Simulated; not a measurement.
# Bands by layer and vacuum level of the (100) face of rock-salt YAs (8-atom slab), part 2 of 3

How far below the vacuum do the levels of the (100) face of rock-salt YAs (8-atom slab) lie, and where along the normal do they sit?

DFT, PBEsol, plane-wave PAW, default files, scalar-relativistic (the session's first sound run).

So far, work function, upper face (eV): step 3 (relaxation) 4.03.

**4. Layer-resolved bands, DOS and potential**

The main run: bands along the zone's path, each state's share in the top and middle regions, the DOS and the planar potential.

File input.yaml:

```yaml
crystal:
  lattice:
    - [4.1082903987, 0.0, 0.0]
    - [-4.1082903987, 4.1082903987, 0.0]
    - [0.0, 0.0, 24.715]
  atoms:
    - { symbol: As, position: [1.0, 1.0, 0.6773638673] }
    - { symbol: "Y", position: [1.0, 0.5, 0.6710485277] }
    - { symbol: As, position: [1.0, 0.5, 0.558769978] }
    - { symbol: "Y", position: [1.0, 1.0, 0.558769978] }
    - { symbol: As, position: [1.0, 1.0, 0.441230022] }
    - { symbol: "Y", position: [1.0, 0.5, 0.441230022] }
    - { symbol: As, position: [1.0, 0.5, 0.3226361327] }
    - { symbol: "Y", position: [1.0, 1.0, 0.3289514723] }
kpoints:
  mp_grid: { grid: [14, 14, 1] }
scf:
  occupations: { method: fermi_dirac, width: 0.05 }
  n_extra_bands: 8
hamiltonian:
  xc: pbesol
  pseudopotentials: { kind: paw }
output:
  forces: true
  write_potential: true
  volumetric_format: []
  efg: { contact_densities: true }
  dos:
    projected: true
    de: 0.05
    e_range: [-30, 12]
    method: { smearing: { sigma: 0.15, scheme: gaussian } }
  eigenstates:
    kpoints:
      - [0.5, 0.0, 0.0]
      - [0.45833333, 0.0, 0.0]
      - [0.41666667, 0.0, 0.0]
      - [0.375, 0.0, 0.0]
      - [0.33333333, 0.0, 0.0]
      - [0.29166667, 0.0, 0.0]
      # [... 29 more points ...]
      - [0.05555556, 0.05555556, 0.0]
      - [0.02777778, 0.02777778, 0.0]
    e_range: [-8.0, 4.0]
    unfold:
      supercell_matrix: [[1, 0, 0], [0, 1, 0], [0, 0, 1]]
      layers:
        axis: 3
        edges: [0.161845, 0.38246, 0.470615, 0.529385, 0.61754, 0.838155]
```

Started as:

```sh
$ dft run input.yaml --threads 4 --pin off --max-ram 8192MiB --backend cpu --events-out ev --progress --plain --runs-dir out
```

Numbers of over 12 decimals in the logs are rounded to 6 here.

The log of the run:

```text
[...]
Y: output.efg is read without spin–orbit coupling, which moves field gradients at and beside such atoms by some per cent and up to a factor of two; PAW files take it under magnetization.noncollinear and magnetization.spin_orbit
[...]
Crystal: 8 atoms, lattice volume = 417.141 Å³
Basis set: ecut = 420 eV, 8171 PW (Γ), exchange–correlation on 60×80×360 points (8 copies of the dense FFT grid, shifted against one another)
Bands: 60, of which v1, the nominal top of the filled ones, is band 52 counted from 1 (51 counted from 0)
Symmetry: 16 space group operations
[...]
k-points: 36 of 196
[...]
SCF iter   1: F=—  HF=-34443.431460 eV  |F-HF|=—  |Δ(HF+E_count)|=         —  Δρ=1.63e-3  dr2=2.24e-2  ethr=1.77e-3  ⟨swp⟩=7.0  Hψ=7977  notcnv=0  defer=2
[...]
SCF iter   7: F=-34443.428922 eV  HF=-34443.428922 eV  |F-HF|=9.79e-9  |Δ(HF+E_count)|=   5.35e-8  Δρ=2.08e-6  dr2=3.21e-8  ethr=9.62e-11  ⟨swp⟩=17.8  Hψ=15727  notcnv=0
SCF 1 converged in 7 iterations: F = -34443.428922 eV  dr2 = 3.21e-8
[...]
SCF converged after 7 iterations
Free energy (F): -34443.428922 eV
[...]
Internal energy: -34443.420737 eV  (E = F + TS)
E sigma→0 (E₀):  -34443.424830 eV
Entropy (-TS):   -0.008185 eV (-1.023 meV/atom)
Fermi energy:    2.816974 eV
[...]
--- Forces (eV/Å), atoms counted from 1 ---
  atom   1  As    -0.00000000     0.00000000    -0.02098176
  atom   2  Y      0.00000000     0.00000000     0.01582558
  atom   3  As     0.00000000     0.00000000    -0.28893472
  atom   4  Y      0.00000000     0.00000000     0.00978613
  atom   5  As     0.00000000     0.00000000     0.28893472
  atom   6  Y      0.00000000     0.00000000    -0.00978613
  atom   7  As    -0.00000000     0.00000000     0.02098176
  atom   8  Y      0.00000000     0.00000000    -0.01582558
  max |Σ_I F_I| component: 5.55e-17 eV/Å
--- PAW observables at the nuclei: V_zz in 10²¹ V/m², potentials from the cell's mean, atoms counted from 1 ---
  atom   1  As V_zz =    +3.962489   η = 0.0000   by run symmetry: allowed
            electrostatic potential = -4509.461247 V   contact ρ = 235048.849205 e/Å³
  atom   2  Y  V_zz =   +10.035413   η = 0.0000   by run symmetry: allowed
            electrostatic potential = -5707.043094 V   contact ρ = 443147.149754 e/Å³
  atom   3  As V_zz =    -1.820294   η = 0.0000   by run symmetry: allowed
            electrostatic potential = -4509.230554 V   contact ρ = 235045.754476 e/Å³
  atom   4  Y  V_zz =    -1.337738   η = 0.0000   by run symmetry: allowed
            electrostatic potential = -5707.262380 V   contact ρ = 443146.323693 e/Å³
  atom   5  As V_zz =    -1.820294   η = 0.0000   by run symmetry: allowed
            electrostatic potential = -4509.230554 V   contact ρ = 235045.754476 e/Å³
  atom   6  Y  V_zz =    -1.337738   η = 0.0000   by run symmetry: allowed
            electrostatic potential = -5707.262380 V   contact ρ = 443146.323693 e/Å³
  atom   7  As V_zz =    +3.962489   η = 0.0000   by run symmetry: allowed
            electrostatic potential = -4509.461247 V   contact ρ = 235048.849205 e/Å³
  atom   8  Y  V_zz =   +10.035413   η = 0.0000   by run symmetry: allowed
            electrostatic potential = -5707.043094 V   contact ρ = 443147.149754 e/Å³
--- Band table (eV; the first three rows and the last of 36) ---
  k-point 0: bands = [... 48 lower, 2.3865, 2.7890, 2.7890, 2.8226, 3.0846, 3.0846, 3.4898, 3.9869, ... 4 higher]
  k-point 1: bands = [... 48 lower, 2.3983, 2.6436, 2.6484, 2.8289, 2.8772, 3.1953, 3.7527, 4.1902, ... 4 higher]
  k-point 2: bands = [... 48 lower, 1.9814, 2.0403, 2.3129, 2.4581, 3.3128, 3.6558, 4.1575, 4.3887, ... 4 higher]
  k-point 35: bands = [... 48 lower, 1.5843, 1.5843, 2.2309, 2.2309, 2.7914, 2.7914, 4.3671, 4.3671, ... 4 higher]
```

Elapsed: 24 s, on 4 threads of Arm Neoverse V2, shared host; peak memory 1.4 GiB; 95 s of CPU time.

This step gave:

```
free energy                                    : -34443.4289 eV
energy at zero smearing                        : -34443.4248 eV
smearing term TS                               : 0.008185 eV
Fermi energy                                   : 2.817 eV
zero of energy                                 : Fermi level
share of occupied states in no projected shell : 0.0033 of the occupied states in the window
DOS at the Fermi level                         : 0.9737 states/eV/cell
work function, upper face                      : 4.021 eV
work function, lower face                      : 4.021 eV
```

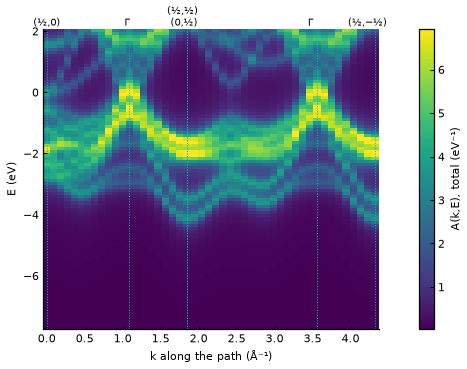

A(k,E), total over k along the path and E. Zero: Fermi level.

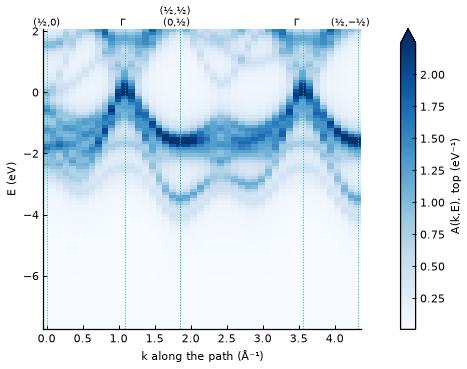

A(k,E), top over k along the path and E. Zero: Fermi level.

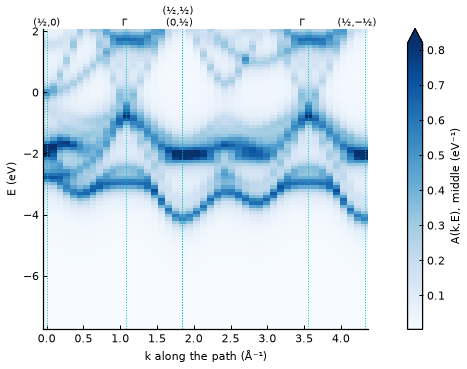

A(k,E), middle over k along the path and E. Zero: Fermi level.

Peaks of A(k,E) at the labelled points: for each region the eleven nearest the zero at most, each over 6 % of that point's highest, and the highest may be left out; weight and spread sum the levels within three half widths or 0.3 eV, so near peaks share levels. Peaks of the spectral function, the first 40 of 63 rows:

```tsv
point	weight on	E (eV)	A (1/eV)	weight near the peak	rms spread of levels (eV)
(½,0)	total	-2.74	4.233	4	0.204
(½,0)	total	-2.36	4.852	8	0.387
(½,0)	total	-1.86	6.863	6	0.245
(½,0)	total	-1.24	4.34	4	0.281
(½,0)	total	-0.58	4.085	4	0.28
(½,0)	total	-0.04	3.821	4	0.28
(½,0)	total	1.56	3.397	2	0
(½,0)	top	-2.34	1	1.538	0.322
(½,0)	top	-1.8	1.722	2.079	0.412
(½,0)	top	-1.24	1.377	1.433	0.28
(½,0)	top	-0.58	1.499	1.284	0.273
(½,0)	top	-0.04	1.007	1.284	0.273
(½,0)	top	1.56	1.004	0.593	0
(½,0)	middle	-2.76	0.692	0.431	0.129
(½,0)	middle	-1.9	1.254	0.842	0.121
(½,0)	middle	-0.02	0.522	0.364	0.205
(½,0)	middle	1.54	0.185	0.102	0
Γ	total	-2.94	1.979	2	0.248
Γ	total	-2.46	2.096	2	0.248
Γ	total	-1.66	2.257	1	0
Γ	total	-0.78	6.837	6	0.164
Γ	total	-0.52	7.028	9	0.33
Γ	total	0	7.095	8	0.309
Γ	total	1.18	2.829	4	0.422
Γ	total	1.72	4.947	5	0.315
Γ	top	-2.46	0.465	0.295	0.203
Γ	top	-1.66	0.799	0.421	0
Γ	top	-0.48	1.231	1.993	0.335
Γ	top	0	2.478	2.354	0.264
Γ	top	1.16	0.657	1.034	0.457
Γ	top	1.74	1.215	1.084	0.279
Γ	middle	-2.96	0.614	0.516	0.23
Γ	middle	-2.48	0.355	0.516	0.23
Γ	middle	-0.8	0.818	0.651	0.161
Γ	middle	0.66	0.17	0.128	0.34
Γ	middle	1.72	0.637	0.516	0.216
(0,½)	total	-4.12	3.584	2	0
(0,½)	total	-3.5	3.677	2	0
(0,½)	total	-2.02	7.605	8	0.22
(0,½)	total	-1.62	7.401	8	0.22
```

The DOS has structure finer than the step of the table below, so its rows give means over 2 eV, whole bins alone (the curve runs from -24.6 to 1.77 eV). Peaks (eV: height): total -22.4: 61.9, -9.4: 9.27, -1.5: 12.9; As 4p -3.0: 4.10, -1.6: 8.39; Y 4d -9.9: 1.39, -3.3: 1.41, -1.5: 4.25; As 4s -9.9: 6.80, -9.4: 7.44; Y 5s -10.0: 0.691, -3.3: 0.848.

* holds the states left over by the projection beside any projected weight of its own. DOS against E, zero at the Fermi level; means over each step; values in states/eV/cell:

```tsv
E (eV)	total	As 4p	Y 4d	As 4s	Y 5s	Y 5p*	Y 4p
-22	12.0	0.140	0.0263	0.0343	0.0185	0	11.8
-20	0	0	0	0	0	0	0
-18	0	0	0	0	0	0	0
-16	0	0	0	0	0	0	0
-14	0	0	0	0	0	0	0
-12	0.00308	1.5e-5	2.4e-5	0.00180	0.00122	2.4e-5	0
-10	4.00	0.0224	0.500	3.03	0.382	0.0659	0
-8	0.00140	0	8.7e-5	0.00124	3.5e-5	3.0e-5	0
-6	0	0	0	0	0	0	0
-4	2.14	1.28	0.501	0.0333	0.297	0.0282	0
-2	8.57	5.59	2.53	0.0625	0.213	0.171	0
0	2.02	1.02	0.935	0.00757	0.0175	0.0424	0
```

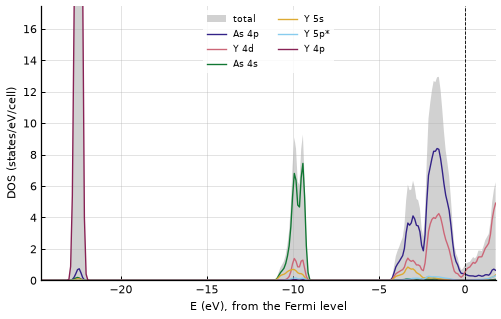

DOS against E. The peaks of deep states run off the scale.

Simulated valence spectra by photon energy, shown to 13 eV, since a deeper line would dwarf them at some energies; the 100 % can be that line's tail at the edge; this run's widths, added to any smearing of the DOS itself: Gaussian 0.6 eV, Lorentzian 0.2 eV plus 0.03 an eV of depth. The intensity by binding energy, zero at the Fermi level; values in % of the maximum within 13 eV:

```tsv
binding energy (eV)	21.2 eV	40.8 eV	1253.6 eV	1486.7 eV	5414.7 eV
-1	1.36	1.65	1.70	1.73	0.870
0	8.53	9.06	8.71	8.72	3.80
1	65.0	66.1	65.2	65.2	27.7
2	85.4	83.2	87.1	87.3	37.9
3	40.3	37.7	47.1	47.8	24.1
4	13.8	13.5	16.1	16.4	8.54
5	1.73	2.27	2.73	2.83	1.77
6	0.792	1.52	1.99	2.11	1.63
7	0.587	1.59	2.41	2.59	2.37
8	0.758	2.54	4.77	5.20	5.42
9	4.29	14.6	33.5	36.8	41.7
10	9.20	27.5	70.0	77.0	88.0
11	1.23	5.14	12.7	14.0	15.7
12	-	2.34	3.67	4.00	3.88
```

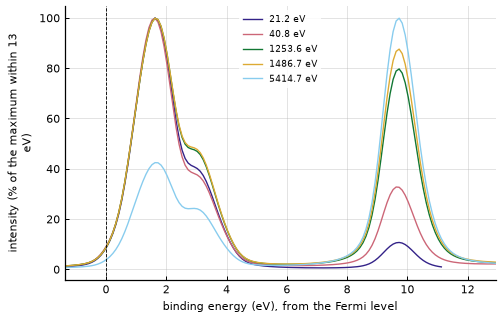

Intensity, plotted against binding energy.

Maxima picked by a test of local sharpness, so broad peaks and shoulders can be missing; peaks within 0.45 eV of a curve's cut are left out. Valence peaks, by row:

```tsv
photon energy (eV)	binding energy (eV)	height (% of the maximum within 13 eV)	main shell	its share (%)
21.2	9.7	10.71	Y 4d	95.54
21.2	1.65	100	Y 4d	50.79
40.8	22.45	611.4	Y 4p	99.75
40.8	9.65	32.86	As 4s	52.78
40.8	1.6	100	Y 4d	68.73
1254	22.45	543.4	Y 4p	99.49
1254	9.7	79.8	As 4s	89.7
1254	1.65	100	As 4p	71.06
1487	22.45	582.2	Y 4p	99.5
1487	9.7	87.71	As 4s	90.94
1487	1.65	100	As 4p	73.47
5415	22.45	371.9	Y 4p	99.44
5415	9.7	100	As 4s	96.14
5415	1.65	42.53	As 4p	84.21
```

The planar mean, electrostatic potential oscillates, so the rows of the table below give means over windows of 1 Å about each position, cut where the curve ends. Its maxima inside the range that stand out by 2 % of the span (Å: eV): 9.5: 1.59, 12.4: 1.76, 15.2: 1.59. Its minima: 8.2: -10.3, 10.8: -10.4, 13.9: -10.4, 16.5: -10.3.

From the Fermi level. Table of planar mean, electrostatic potential by z; means over each step:

```tsv
z (Å)	planar mean, electrostatic potential (eV)
0	4.02
1	4.02
2	4.02
3	4.02
4	4.02
5	3.99
6	3.60
7	-0.617
8	-9.21
9	-2.28
10	-2.54
11	-9.50
12	-0.714
13	-3.56
14	-9.17
15	-0.122
16	-5.45
17	-7.69
18	1.57
19	3.81
20	4.00
21	4.02
22	4.02
23	4.02
24	4.02
```

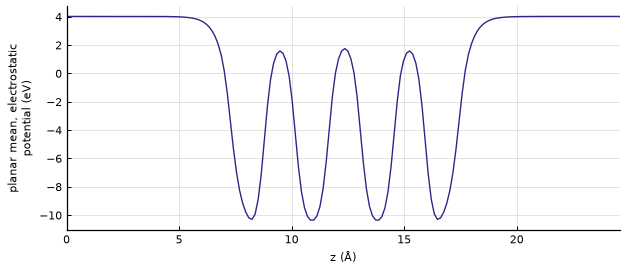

Planar mean, electrostatic potential, plotted against z.

The intensity has structure finer than the step of the table below, so its rows give means over 2.5 eV, whole bins alone (the curve runs from -24.6 to 1.38 eV). Peaks (eV: height): As K-beta valence -1.73: 100.0; As K-beta valence, E along x -1.82: 98.6; As K-beta valence, E along y -1.82: 98.6; As K-beta valence, E along z -1.62: 104; As L3-N1 -9.72: 100.0.

Shapes are the site's partial DOS without matrix elements, which overweights lines from ligand s bands. Intensity against emission energy less the core level's binding energy, zero at the Fermi level; means over each step; values in % of the unpolarised maximum:

```tsv
emission energy less the core level's binding energy (eV)	As K-beta valence	As K-beta valence, E along x	As K-beta valence, E along y	As K-beta valence, E along z	As L3-N1	Y L-beta2
-22.5	1.97	2.05	2.05	1.82	0.987	0.923
-20.0	1.06	1.10	1.10	0.996	0.587	0.589
-17.5	0.859	0.871	0.871	0.834	0.847	0.678
-15.0	1.09	1.10	1.10	1.06	1.86	1.13
-12.5	1.66	1.67	1.67	1.62	8.07	3.07
-10.0	3.00	3.04	3.04	2.91	65.6	14.0
-7.5	6.13	6.26	6.26	5.88	12.7	6.81
-5.0	23.5	24.3	24.3	21.8	2.67	15.7
-2.5	82.4	83.0	83.0	81.3	2.93	72.7
0.0	46.9	45.0	45.0	50.4	1.01	39.0
```

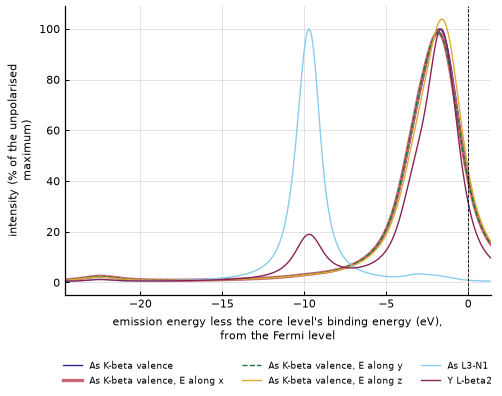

Intensity, plotted against emission energy less the core level's binding energy.

Shapes are the site's partial DOS without matrix elements, which overweights lines from ligand s bands. Emission peaks, by row:

```tsv
line	energy (eV)	height (%)
As K-beta valence	-1.75	100
As K-beta valence, E along x	-1.85	98.59
As K-beta valence, E along y	-1.85	98.59
As K-beta valence, E along z	-1.6	103.8
As L3-N1	-9.7	100
Y L-beta2	-9.7	18.97
Y L-beta2	-1.65	100
```

Recipe: projected DOS times atomic cross section and asymmetry factor (linear light, 30° from the polarisation), occupied states only, Fermi edge at 300 K, a Lorentzian width of 0.2 eV growing by 0.03 eV per eV of binding energy, and a resolution of 0.6 eV. Each atom is damped by exp[−depth/(λ cos θ)], θ = 0° from the normal, λ from the universal curve. Curves are cut 10 eV under the photon energy, above any shell that the free atom's threshold puts out of reach, or at the lower edge of the window: 11.2 eV at 21.2 eV, 24.6 eV at 40.8 eV, 24.6 eV at 1253.6 eV, 24.6 eV at 1486.7 eV and 24.6 eV at 5414.7 eV. A star in tables and legends marks shells that hold the states left over by the projection (0.3 % of the filled ones), a stand-in for orbitals that the files don't project on. Matrix elements of the solid and inelastic losses aren't modelled, nor non-dipole terms, which matter above 3 keV.

How the area divides among the shells (%):

```tsv
shell	21.2 eV	40.8 eV	1253.6 eV	1486.7 eV	5414.7 eV
As 4s	0.1	2.2	9.3	9.7	17.8
As 4p	48.1	5.2	12.7	12.4	9.2
Y 4p	0.0	80.1	72.5	73.1	70.7
Y 4d	51.6	12.2	4.9	4.1	1.0
```

Cross sections used, in Mb an electron:

```tsv
shell	21.2 eV	40.8 eV	1253.6 eV	1486.7 eV	5414.7 eV
As 4s	0.0061	0.082	0.0012	9.1e-4	6.7e-5
As 4p	1.3	0.10	7.6e-4	5.2e-4	1.8e-5
Y 4p	-	0.84	0.0029	0.0021	8.9e-5
Y 4d	4.2	0.46	6.7e-4	4.0e-4	4.7e-6
```

Regions along c: top from 15.3 to 20.7 Å, middle from 11.6 to 13.1 Å. The middle region lies between layers and holds no atom.

States with weight above 0.08 nearest the zero at (½,0) of the zone, within the window kept, -4.1 to 2.1 eV (levels that the program groups as degenerate share a row):

```tsv
E (eV)	weight, total	weight, top	weight, middle
-2.77	2.00	0.12	0.38
-2.36	2.00	0.45	0.05
-1.91	2.00	0.20	0.61
-1.79	2.00	0.77	0.18
-1.23	2.00	0.66	0.05
-0.59	2.00	0.79	0.06
-0.03	2.00	0.49	0.31
1.55	2.00	0.59	0.10
```

States with weight above 0.08 nearest the zero at Γ of the zone, within the window kept, -4.1 to 2.1 eV (levels that the program groups as degenerate share a row):

```tsv
E (eV)	weight, total	weight, top	weight, middle
-1.66	1.00	0.42	0.03
-0.84	1.00	0.33	0.10
-0.81	2.00	0.07	0.34
-0.53	2.00	0.31	0.10
-0.43	1.00	0.12	0.11
-0.03	2.00	0.85	0.08
0.01	1.00	0.31	0.01
0.27	2.00	0.76	0.04
0.67	1.00	0.38	0.06
1.17	1.00	0.19	0.03
```

States with weight above 0.08 nearest the zero at (0,½) of the zone, within the window kept, -4.1 to 2.1 eV (levels that the program groups as degenerate share a row):

```tsv
E (eV)	weight, total	weight, top	weight, middle
-4.12	2.00	0.19	0.35
-3.49	2.00	0.74	0.05
-2.05	2.00	0.04	0.21
-2.04	2.00	0.26	0.46
-1.64	2.00	0.96	0.00
-1.57	2.00	0.77	0.08
```

States with weight above 0.08 nearest the zero at (½,½) of the zone, within the window kept, -4.1 to 2.1 eV (levels that the program groups as degenerate share a row):

```tsv
E (eV)	weight, total	weight, top	weight, middle
-4.12	2.00	0.19	0.35
-3.49	2.00	0.74	0.05
-2.05	2.00	0.04	0.21
-2.04	2.00	0.26	0.46
-1.64	2.00	0.96	0.00
-1.57	2.00	0.77	0.08
```

The largest force component on a free atom is 0.021 eV/Å, so the atoms are at rest for these settings too. At the Fermi level the DOS is 0.97 states/eV a cell, and on the broadened curves Y 4d holds 56 % of the total there.

[end of part 2 of 3]

[Logs are printed without paths, hosts, clocks, repeated set-up lines and the standing remarks that a program may print on its own settings, such as how far it seeks lower states.]

[Hosts, paths, dates, database ids (printed as entryN), source tags and the programs' standing remarks are cut or masked in the printed files.]

[Maps of the electrostatic potential energy from the program leave out the sawtooth potential of an applied field or a dipole correction, so their vacuum need not be flat; work functions include it.]
